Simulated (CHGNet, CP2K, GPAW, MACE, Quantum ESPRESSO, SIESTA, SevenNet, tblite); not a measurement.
**BPO4 (I-4) (96 atoms) in GPAW**

Wanted: GPAW inputs and outputs for BPO4 (I-4) (96 atoms), checked against a plane-wave reference.

Program: GPAW 26.7.0. Level of theory: the method is named at each step. Results are calculated unless marked as measured.

The database entry behind the starting cell is an old determination (1934), so it need not match the best structure at ambient conditions.

## (1) The starting structure

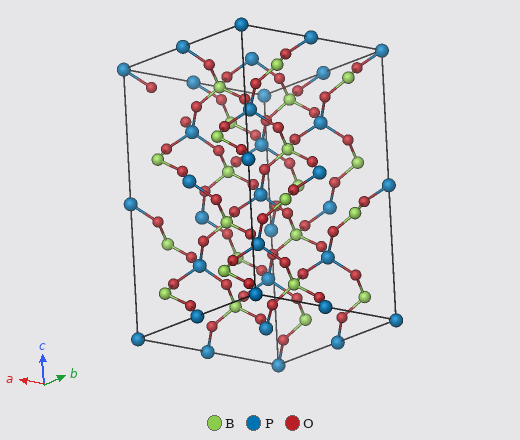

Start, viewed from a free direction; boron green, phosphorus blue, oxygen red. Bonds to atoms that aren't drawn are left out. Some periodic images of atoms are drawn too.

The cell holds 96 atoms: 16 B, 16 P and 64 O. Cell: a = 8.664 Å, b = 8.664 Å, c = 13.280 Å, α = 90.0°, β = 90.0°, γ = 90.0°. It derives from BPO4 (I-4), repeated 2×2×2. BPO4, space group I-4, structure from the Crystallography Open Database, 2 x 2 x 2 conventional cells; every coordinate displaced by a Gaussian of 0.01 Å. Then every atom was moved at random, 0.02 Å r.m.s. a Cartesian component.

The yardstick, on the same geometry:

```
method                                           : Kohn-Sham DFT, PBE, SSSP efficiency 1.3.0 pseudopotentials, plane waves (Quantum ESPRESSO 7.5); sssp-pbe-1.3.0-efficiency, cutoffs 60/480 Ry, Γ point
r.m.s. force component                           : 1.295 eV/Å
longest force                                    : 7.436 eV/Å
pressure                                         : 9.621 GPa
gap (highest filled to lowest empty level) : 7.168 eV
time                                             : 4.9 min on 4 MPI ranks of Arm Neoverse N1, shared host
CPU time                                         : 19 min
```

## (2) PBE, LCAO dzp, h 0.18 Å

Method: Kohn-Sham DFT, PBE, PAW, atomic orbitals (dzp).

Contents of run.py:

```python
import numpy as np
from ase.io import read
from gpaw import GPAW, FermiDirac
from ase.parallel import parprint as print

atoms = read("structure.xyz")
atoms.calc = GPAW(
    mode="lcao",
    basis="dzp",
    h=0.18,
    xc="PBE",
    kpts={"size": (1, 1, 1), "gamma": True},
    occupations=FermiDirac(0.05),
    maxiter=200,
    symmetry={"point_group": False},
    txt="gpaw.txt",
)
energy = atoms.get_potential_energy(force_consistent=True)
forces = atoms.get_forces()
print(f"energy {energy:.6f} eV")
print("forces (eV/A)")
for i, (a, f) in enumerate(zip(atoms, forces)):
    print(f"{i:4d} {a.symbol:2s} {f[0]:10.5f} {f[1]:10.5f} {f[2]:10.5f}")
print(f"Fermi level {atoms.calc.get_fermi_level():.4f} eV")
for k in range(len(atoms.calc.get_ibz_k_points())):
    for s in range(atoms.calc.get_number_of_spins()):
        e = atoms.calc.get_eigenvalues(kpt=k, spin=s)
        n = np.searchsorted(e, atoms.calc.get_fermi_level())
        print(f"k {k} spin {s} levels about the Fermi level:", np.round(e[max(n - 6, 0):n], 4).tolist(), "|", np.round(e[n:n + 6], 4).tolist())
```

Contents of structure.xyz:

```xyz
96
Lattice="8.66400 0.00000 0.00000 0.00000 8.66400 0.00000 0.00000 0.00000 13.28000" Properties=species:S:1:pos:R:3 pbc="T T T"
B 0.01923 2.16141 1.67262
B 2.16635 8.63012 4.94547
P 8.65291 0.00182 13.25902
P 2.20854 2.15985 3.34696
O 0.55311 1.09860 0.86214
O 3.72708 3.22145 0.88073
O 1.10076 3.72283 5.74320
O 3.23973 0.58855 5.81930
O 2.79648 3.26217 4.19688
O 1.58439 1.00156 4.15983
O 3.30211 1.58413 2.48774
O 1.04462 2.81597 2.40434
B 0.00295 2.12840 8.28353
B 2.17657 0.01265 11.60194
P 8.65603 8.65326 6.63163
P 2.21201 2.20040 9.94752
O 0.57720 1.10509 7.46509
O 3.71088 3.18073 7.52724
O 1.13031 3.75541 12.37019
O 3.20837 0.62147 12.42649
O 2.80142 3.31103 10.77353
O 1.55337 1.03829 10.81696
O 3.31511 1.57052 9.11340
O 0.99731 2.74822 9.08259
B 8.65664 6.48717 1.68364
B 2.18619 4.32368 4.98093
P 8.64078 4.34846 13.27296
P 2.16834 6.49670 3.30486
O 0.57390 5.44220 0.85975
O 3.74909 7.56220 0.83186
O 1.08681 8.08689 5.81385
O 3.18125 4.93034 5.73683
O 2.76130 7.66946 4.19728
O 1.59452 5.41422 4.20617
O 3.29397 5.94203 2.48017
O 1.02339 7.11973 2.45189
B 0.00477 6.51619 8.29469
B 2.18610 4.36518 11.63076
P 0.00858 4.32845 6.63827
P 2.15205 6.47565 9.94778
O 0.60865 5.47218 7.49430
O 3.73141 7.55717 7.52259
O 1.08941 8.07935 12.40432
O 3.21764 4.91058 12.37908
O 2.76884 7.60491 10.83914
O 1.52980 5.34370 10.83143
O 3.28470 5.86778 9.12150
O 1.03448 7.09486 9.10742
B 4.34950 2.17657 1.67036
B 6.47911 8.66010 4.98279
P 4.34863 8.65490 13.27137
P 6.45988 2.19208 3.36210
O 4.94342 1.09478 0.88604
O 8.06731 3.23618 0.89401
O 5.45312 3.73210 5.78012
O 7.54790 0.61142 5.76644
[... 36 atom lines left out ...]
O 7.07771 7.64815 10.85042
O 5.87281 5.40270 10.84192
O 7.64962 5.89282 9.10317
O 5.36007 7.11505 9.08193
```

Launch:

```
$ OMP_NUM_THREADS=1 mpirun -np 2 gpaw python run.py > output.txt
```

Output:

```text
energy -677.362570 eV
forces (eV/A)
   0 B    -0.82908    0.22525   -0.26795
   1 B    -1.12277    1.43728    2.14295
   2 P    -1.62132   -0.52936    0.57564
   3 P    -3.70366    0.19956   -1.90878
   4 O     1.83770    1.07510    0.46524
   5 O    -0.72534   -0.30012   -0.03816
   6 O     1.10175   -1.01205   -0.39029
   7 O    -5.76859    3.09302   -3.97207
   8 O     1.22923    1.47420    0.76207
   9 O    -1.28386    0.88290   -0.25547
  10 O     1.11603   -1.80046   -0.90228
  11 O     2.53530   -0.01978    2.43804
  12 B     0.10706    0.56003    0.01677
  13 B    -0.32241   -0.00018    0.26234
  14 P    -1.97615    1.26873    0.07693
  15 P    -3.45467   -1.54770   -0.14688
  16 O     1.67421    1.19902    0.91359
  17 O    -0.83968    1.96776   -1.81131
  18 O    -1.18513   -1.37126    1.62280
  19 O     0.06266    0.77612    0.02409
  20 O     1.23341    1.36627    0.76394
  21 O    -0.24798    1.03211   -0.89180
  22 O     0.07897   -1.90736   -0.09610
  23 O     2.35237    0.92626    1.43785
[...]
88 O     0.41940   -0.23995   -0.45295
  89 O    -2.13054   -0.99626    0.82969
  90 O     0.69897   -1.72695   -0.37807
  91 O    -1.68815    2.01834   -0.91113
  92 O     2.11260   -2.51837   -2.30403
  93 O    -0.60550    0.11227   -0.48422
  94 O    -0.17447   -1.04667    0.30130
  95 O     1.59990    0.71055    1.31052
Fermi level 4.7737 eV
k 0 spin 0 levels about the Fermi level: [2.0792, 2.1013, 2.1354, 2.1492, 2.1921, 2.2526] | [9.7651, 10.3888, 10.4758, 10.5428, 10.5612, 10.6207]
```

gpaw.txt:

```text
Input parameters:
  mode=LCAO(),
  basis={'default': 'dzp'},
  h=0.18,
  kpts=MonkhorstPack(size=(1, 1, 1), gamma=True),
  maxiter=200,
  occupations=Occupations(name='fermi-dirac', width=0.05, fixmagmom=False),
  symmetry=Symmetry(point_group=False),
  xc=XC(name='PBE')
Unit cell  # Å
| periodic |        x |        y |         z |   lengths |    angles |
|----------|----------|----------|-----------|-----------|-----------|
|      yes | 8.664000 | 0.000000 |  0.000000 |  8.664000 | 90.000000 |
|      yes | 0.000000 | 8.664000 |  0.000000 |  8.664000 | 90.000000 |
|      yes | 0.000000 | 0.000000 | 13.280000 | 13.280000 | 90.000000 |
Number of symmetries: 1
Symmetry operations  # r_c * U_cc + t_c -> r_c
|   | kind |            matrix            |
|---|------|------------------------------|
| 0 |  E   |  1, 0, 0,  0, 1, 0,  0, 0, 1 |
BZ-sampling:
  Number of BZ points: 1
  Number of IBZ points: 1
  Monkhorst-Pack size: [1, 1, 1]
  Monkhorst-Pack shift: [0, 0, 0]
[... lines left out ...]
        l=0, rc=2.2969 Bohr: 2s-dz split-valence wave
        l=1, rc=2.8906 Bohr: 2p-dz split-valence wave
        l=2, rc=5.3906 Bohr: d-type Gaussian polarization
      Number of RI-basis functions 0
Reference energy: -290172.998888  # eV
eigensolver:
density mixing:
  MSR1-Mixer
occupation numbers:
  Fermi-Dirac:
    width: 0.0500  # eV
FastPoissonSolver using
    Stencil: 6*3+1=19 point O(h^6) finite-difference Laplacian
xc functional:
  name: PBE with 2 nearest neighbor stencil
interpolation: tri-quintic # 5. degree polynomial
convergence criteria:
- Maximum [total energy] change in last 3 cyles: 0.0005 eV / valence electron
- Maximum integral of absolute [dens]ity change: 0.0001 electrons / valence electron
- Maximum integral of absolute [eigenst]ate change: 4e-08 eV^2 / valence electron
maximum number of iterations: 200
SCF iterations
|iter     |      energy | eigst |  dens |
|---------|-------------|-------|-------|
|iter:   1| -725.787130 |      c|       |
|iter:   2| -713.702092 |      c| -0.85 |
|iter:   3| -676.667926 |      c| -0.90 |
|iter:   4| -677.178766 |      c| -1.56 |
|iter:   5| -677.366124 |      c| -1.87 |
|iter:   6| -677.363112c|      c| -2.95 |
|iter:   7| -677.362593c|      c| -3.38 |
|iter:   8| -677.362571c|      c| -3.91 |
|iter:   9| -677.362570c|      c| -4.44c|
Converged in 9 steps
Energy contributions relative to reference atoms: (reference = -290172.998888)
Energy contributions:
  Kinetic:         786.899810
  Coulomb:        -660.043023
  Zero:             10.357674
  External:          0.000000
  Xc:             -814.577030
  Entropy:          -0.000000
  Spinorbit:         0.000000
  ----------------------------
  Free energy:    -677.362570
  Extrapolated:   -677.362570
dipole moment: (18.765933, 27.613157, 69.700884)  # |e|*Ang
Fermi level: 4.774
Eigenvalues  # (at kpt = [0.000, 0.000, 0.000])
| band index |      eig [eV] | occ [0-2] |
|------------|---------------|-----------|
|          0 |       -19.681 |     2.000 |
|        ... |               |           |
|        248 |         2.014 |     2.000 |
|        249 |         2.026 |     2.000 |
[...]
|        263 |        10.756 |     0.000 |
|        ... |               |           |
|        311 |        12.856 |     0.000 |
Gap: 7.513 eV
Transition (v -> c):
  (s=0, k=0, n=255, [0.00, 0.00, 0.00]) -> (s=0, k=0, n=256, [0.00, 0.00, 0.00])
No difference between direct/indirect transitions
```

Banners, paths, timers and routine set-up lines are dropped from the logs unmarked, and long logs keep their key lines alone; longer cuts are marked.

Compared with the plane-wave run:

```yaml
r_m_s_force_component: 1.417 eV/Å
r_m_s_difference_of_force_components: 465.7 meV/Å
longest_difference_of_force_vectors: 1424 meV/Å
force_difference_over_r_m_s_force: 35.96 %
slope_of_forces_against_the_reference_s: 1.034
correlation_of_force_components: 0.9449
spacing_of_highest_filled_and_lowest_empty_level: 7.513 eV
gap_difference: 0.3443 eV
```

This run lies far from the reference in forces at the same functional.

Length of the force difference by element (eV/Å):

| element | atoms | mean | most |
| --- | --- | --- | --- |
| B | 16 | 0.11 | 0.26 |
| O | 64 | 0.97 | 1.4 |
| P | 16 | 0.18 | 0.39 |

Levels nearest the highest filled one (eV from it): -0.17, -0.15, -0.12, -0.10, -0.06, 0.00, 7.51, 8.14, 8.22, 8.29, 8.31, 8.37.

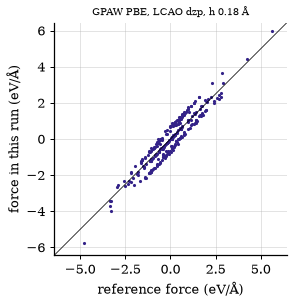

Force components against those of the reference; the line marks equality.

The surroundings of O54, picked at random, nearest first, numbered as they follow in the input and with coordinates relative to it.

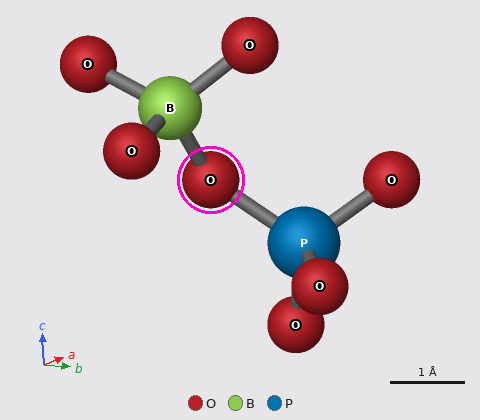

The atoms of the table, within 2.6 Å (arrows a, b, c point along x, y, z); some may hide others; the central atom is ringed.

| atom | x | y | z | distance (Å) | Fx | Fy | Fz (eV/Å) |
| --- | --- | --- | --- | --- | --- | --- | --- |
| O54 | 0.00 | 0.00 | 0.00 | 0.00 | -1.30 | -0.16 | -0.74 |
| B1 | 0.62 | -1.07 | 0.78 | 1.46 | -0.83 | 0.23 | -0.27 |
| P27 | 0.57 | 1.11 | -0.90 | 1.54 | 2.35 | -2.37 | -0.21 |
| O12 | 1.64 | -0.42 | 1.51 | 2.27 | 2.54 | -0.02 | 2.44 |
| O59 | -0.45 | -1.65 | 1.56 | 2.32 | -1.26 | -0.53 | 1.32 |
| O5 | 1.15 | -2.14 | -0.03 | 2.43 | 1.84 | 1.08 | 0.47 |
| O29 | 1.17 | 2.21 | -0.03 | 2.50 | 1.47 | 1.34 | 0.92 |
| O92 | -0.50 | 1.69 | -1.77 | 2.50 | -1.69 | 2.02 | -0.91 |
| O19 | 1.73 | 0.52 | -1.80 | 2.55 | -1.19 | -1.37 | 1.62 |

Atoms are counted from 1 here, from 0 in the log.

Forces lie 36 % from the reference's.

The difference per atom is largest on O (0.97 eV/Å on average, against 0.18 on P).

## (3) PBE, LCAO sz(dzp), h 0.18 Å

Method: Kohn-Sham DFT, PBE, PAW, atomic orbitals (sz(dzp)).

run.py: that of step 2 with these lines changed.

```diff
@@ -3,3 +3,2 @@
 from gpaw import GPAW, FermiDirac
-from ase.parallel import parprint as print
 
@@ -8,3 +7,3 @@
     mode="lcao",
-    basis="dzp",
+    basis="sz(dzp)",
     h=0.18,
```

structure.xyz is that of step 2.

Launch:

```
$ OMP_NUM_THREADS=1 python run.py > output.txt
```

Output:

```text
energy -442.878217 eV
forces (eV/A)
   0 B    -0.96221    0.00142   -0.57419
   1 B    -1.39357    1.96141    3.38028
   2 P    -2.06982   -0.94176    0.76047
   3 P    -4.97022    0.33925   -2.09180
   4 O     3.81375    3.67420    2.63471
   5 O    -3.20797   -2.81606    1.95545
[...]
93 O    -3.06505   -2.09848    1.49344
  94 O     2.53848   -3.39233   -1.76363
  95 O    -0.43908    2.96576   -0.20467
Fermi level 5.3727 eV
k 0 spin 0 levels about the Fermi level: [3.1209, 3.1573, 3.1745, 3.1964, 3.2683, 3.3081] | [9.6391, 10.2379, 10.262, 10.3643, 10.3993, 10.498]
```

gpaw.txt:

```text
Input parameters:
  mode=LCAO(),
  basis={'default': 'sz(dzp)'},
  h=0.18,
  kpts=MonkhorstPack(size=(1, 1, 1), gamma=True),
  maxiter=200,
  occupations=Occupations(name='fermi-dirac', width=0.05, fixmagmom=False),
[... lines left out ...]
  Fermi-Dirac:
[... lines left out ...]
convergence criteria:
- Maximum [total energy] change in last 3 cyles: 0.0005 eV / valence electron
[... lines left out ...]
Converged in 9 steps
[... lines left out ...]
  Free energy:    -442.878217
[... lines left out ...]
Fermi level: 5.373
[... lines left out ...]
|        ... |               |           |
|        311 |        14.031 |     0.000 |
Gap: 6.331 eV
Transition (v -> c):
  (s=0, k=0, n=255, [0.00, 0.00, 0.00]) -> (s=0, k=0, n=256, [0.00, 0.00, 0.00])
No difference between direct/indirect transitions
```

Compared with the plane-wave run:

```
r.m.s. force component                           : 2.652 eV/Å
r.m.s. difference of force components            : 2282 meV/Å
longest difference of force vectors              : 6893 meV/Å
force difference over r.m.s. force               : 176.2 %
slope of forces against the reference's          : 1.046
correlation of force components                  : 0.5105
gap (highest filled to lowest empty level) : 6.331 eV
gap difference                                   : -0.8372 eV
```

This is a coarse setting, run to see what it loses.

Against the first run (36 %), the force difference from the reference is 176 %, with 384 basis functions against 1248: the smaller basis costs accuracy.

The difference per atom is largest on O (4.8 eV/Å on average, against 0.78 on P).

## (4) Side by side

Differences are against the plane-wave reference, forces as r.m.s. over components; share is that over the reference's r.m.s. force, slope the least-squares factor from reference forces to these. Total energies of different programs have different zeros and aren't compared.

| run | Δ force, r.m.s. (meV/Å) | share (%) | slope | Δ gap (eV) | cores | CPU time | memory (GiB) |
| --- | --- | --- | --- | --- | --- | --- | --- |
| reference | - | - | - | - | 4 | 19 min | 3.1 |
| GPAW PBE, LCAO dzp, h 0.18 Å | 466 | 36.0 | 1.034 | 0.344 | 2 | - | - |
| GPAW PBE, LCAO sz(dzp), h 0.18 Å (coarse) | 2282 | 176 | 1.046 | -0.837 | 1 | - | - |

Rows marked coarse were listed beforehand as settings not expected to be converged; some can still land near the reference.

CPU time is summed over cores on a shared host, where runs went side by side, so it is rough. Memory under MPI is the largest rank's times the ranks.

A second geometry, displaced anew (every atom was moved at random, 0.08 Å r.m.s. a Cartesian component), gives an energy difference that all programs can be tested on. The reference puts it at 376.9 meV/atom.

| run | energy less the first geometry's (meV/atom) | error (meV/atom) | force share at the second geometry (%) |
| --- | --- | --- | --- |
| GPAW PBE, LCAO dzp, h 0.18 Å | 394.6 | 17.7 | 10.7 |
| GPAW PBE, LCAO sz(dzp), h 0.18 Å | 453.2 | 76.4 | 48.0 |

## (5) Outcome

| Property | Result |
| --- | --- |
| nearest in forces | GPAW PBE, LCAO dzp, h 0.18 Å, 36 % |

**Reading.** The PBE run in local orbitals, coarse settings apart, differs by 36 % (GPAW PBE, LCAO dzp, h 0.18 Å); basis, grid and potentials can all enter. Runs with settings chosen to be coarse differ by 176 % (GPAW PBE, LCAO sz(dzp), h 0.18 Å), their programs' other errors included. Of the electronic-structure runs, GPAW PBE, LCAO dzp, h 0.18 Å comes nearest, at 36 %. At the same functional, gaps differ from the reference's 7.17 eV by between -0.84 and +0.34 eV. These are spacings on the run's k-points, which needn't hold the band edges. The energy difference between the two geometries, 377 meV/atom in the reference, is met best by GPAW PBE, LCAO dzp, h 0.18 Å (+17.7) and worst by GPAW PBE, LCAO sz(dzp), h 0.18 Å (coarse) (+76.4). In our tests on small cells the SSSP efficiency potentials stood apart from two norm-conserving sets, for C–F bonds most and for P–O bonds less, so differences between them and other runs here needn't be the other run's error. The published positions, changed by the recipe (random displacements or longer bonds to H), lie far from the minimum at this level of theory. The reference's pressure of 9.6 GPa belongs to a cell and atoms that aren't relaxed at this level. The electronic-structure runs sample only Γ, in a cell whose shortest periodic width is 9 Å.

[Also dropped from logs without a mark: logging warnings of Python, and SIESTA's first energy breakdown and zero terms.]

[Logs are printed without paths, hosts, clocks, repeated set-up lines and the standing remarks that a program may print on its own settings, such as how far it seeks lower states.]

[Hosts, paths, dates, database ids (printed as entryN), source tags and the programs' standing remarks are cut or masked in the printed files.]
